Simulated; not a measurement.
# Which phonons couple to the electrons of Pt

Pt, cubic, space group Fm3̄m (No. 225); a = 3.971 Å. Computed with PBE: phonons by linear response on 8 × 8 × 8 wavevectors and couplings interpolated to a 44 × 44 × 44 mesh, at the computed lattice constants.

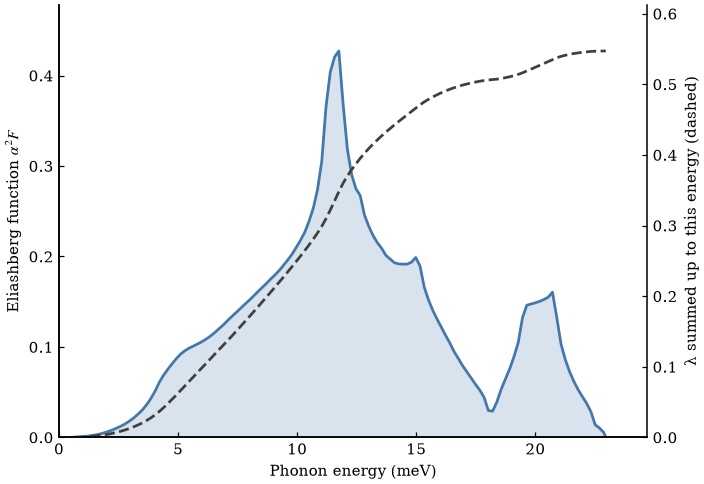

α²F counts the phonons at each energy, weighted by how strongly they scatter electrons at the Fermi level; λ is twice the integral of α²F(ω)/ω. The dashed line ends at λ = 0.55. Phonons under 10.5 meV supply half of it. The logarithmic mean of the phonon energies, weighted by the coupling, is 9.4 meV. With μ* = 0.1 for the Coulomb repulsion the Allen–Dynes formula turns these numbers into a superconducting transition near 2 K, an estimate that depends strongly on λ and μ*. The density of states at the Fermi level is 1.11 per eV, spin and cell. Halving the mesh of the coupling within this run changes λ by 2 %, so it is settled no better than that.

Spin–orbit coupling is left out; with Pt in the crystal it can change these values noticeably.

The run (DFPT phonons and electron-phonon coupling, PBE, Pt, 1 atom, k-mesh 24×24×24, cutoff 420 eV, q-mesh 8×8×8, dense mesh 44×44×44) took 8.3 min on 1 × NVIDIA GB200 (shared by up to 2 runs) with 16 threads of Arm Neoverse V2, shared host.
